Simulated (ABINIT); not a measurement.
A series of runs on BN (P6_3/mmc).

It takes space group P6_3/mmc (No. 194, hexagonal). The conventional cell has a = 2.504 Å, b = 2.504 Å, c = 6.661 Å, α = 90.00°, β = 90.00°, γ = 120.00°. Nearest to B lie 3 N at 1.45 Å. N has 3 B at 1.45 Å nearest. Farther neighbours and most contacts between anions are not listed.

```xyz
4
Lattice="2.5040 0.0000 0.0000 -1.2520 2.1685 0.0000 0.0000 0.0000 6.6612" Properties=species:S:1:pos:R:3 pbc="T T T"
B     0.0000    1.4457    1.6653
B     1.2520    0.7228    4.9959
N     0.0000    1.4457    4.9959
N     1.2520    0.7228    1.6653
```

The cell and positions come from the Crystallography Open Database and are kept as given unless a step says otherwise.

One G0W0 run on LDA (6×6×2 mesh, 206 bands, screening to 244.9 eV, Godby-Needs plasmon pole) corrected all points of the mesh. The rows give the lowest empty level at some of them and its correction, each set counted from its own valence top. Program: ABINIT 10.8.3.

```csv
k point,LDA level (eV),correction (eV)
"(0.500, 0.000, 0.000)",4.123,1.641
"(0.500, 0.000, 0.500)",4.602,1.685
"(0.333, 0.167, 0.500)",5.323,1.747
"(0.333, 0.000, 0.000)",6.759,1.850
"(0.000, 0.000, 0.500)",7.339,1.683
"(0.167, 0.167, 0.500)",7.799,1.932
```

Question: Fit the values against the LDA level by a straight line and predict the withheld point, Γ (LDA level = 4.957). How good is the prediction?

Least squares: the means are x = 5.991 and y = 1.756 eV; Σ(x − x̄)(y − ȳ) = 0.6109 and Σ(x − x̄)² = 11.54, so the slope is 0.05295.

correction: 1.439 +0.0530 x eV, with an r.m.s. residual of 0.072 eV. It predicts 1.702 eV; the run gave 1.468 eV, a miss of −0.234 eV, 50 % of the range of the series. The form is too simple for this series.

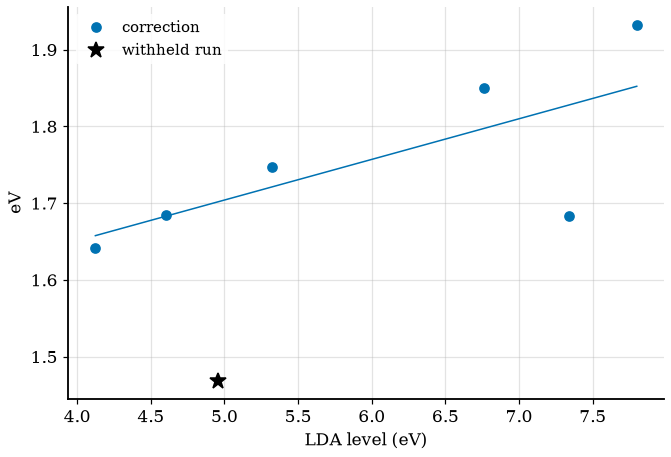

The fit and the withheld run.

A rigid shift has slope zero. Here the lowest empty band is stretched by 5.3 %, and over these points the correction spans 0.46 eV. The scatter about the line shows that the correction follows the character of each state, not its energy alone.

Limits: not at the basis limit; coarse k mesh.

Measured cost of this study's runs, whether or not they are used above (ABINIT, LDA, BN, 4 atoms, cutoff 36 Ha), all on 4 MPI ranks of Arm Neoverse V1, shared host:

| run | k-mesh | bands | screening cutoff | frequencies | wall time |
| --- | --- | --- | --- | --- | --- |
| SCF | 9×9×4 | – | – | – | 12 s |
| states at fixed density | 6×6×2 | 214 | – | – | 66 s |
| screening | 6×6×2 | 206 | 9 Ha | plasmon pole | 2.1 min |
| G0W0 self-energy | 6×6×2 | 206 | 9 Ha | plasmon pole | 25 min |

Each time is that of one step. Some steps read the files of earlier runs, which need not all be listed here.

[Paths, hosts, dates, memory and timing lines, banners, echoed tables and standing remarks are left out of the program output.]

[Logs are printed without paths, hosts, clocks, repeated set-up lines and the standing remarks that a program may print on its own settings, such as how far it seeks lower states.]

[Runs of the session that timed out or met a known fault of the program may be left out.]

[Hosts, paths, dates, database ids (printed as entryN), source tags and the programs' standing remarks are cut or masked in the printed files.]

[G0W0 gaps are taken among the corrected bands and points alone; a level outside them can change the order at an edge.]

[Where the unnamed code stands beside ABINIT at settings called matched, ABINIT's density can come from a denser mesh and the files from another edition; pairs whose starting gaps differed by over 0.03 eV were left out, so agreement reads better than it is.]
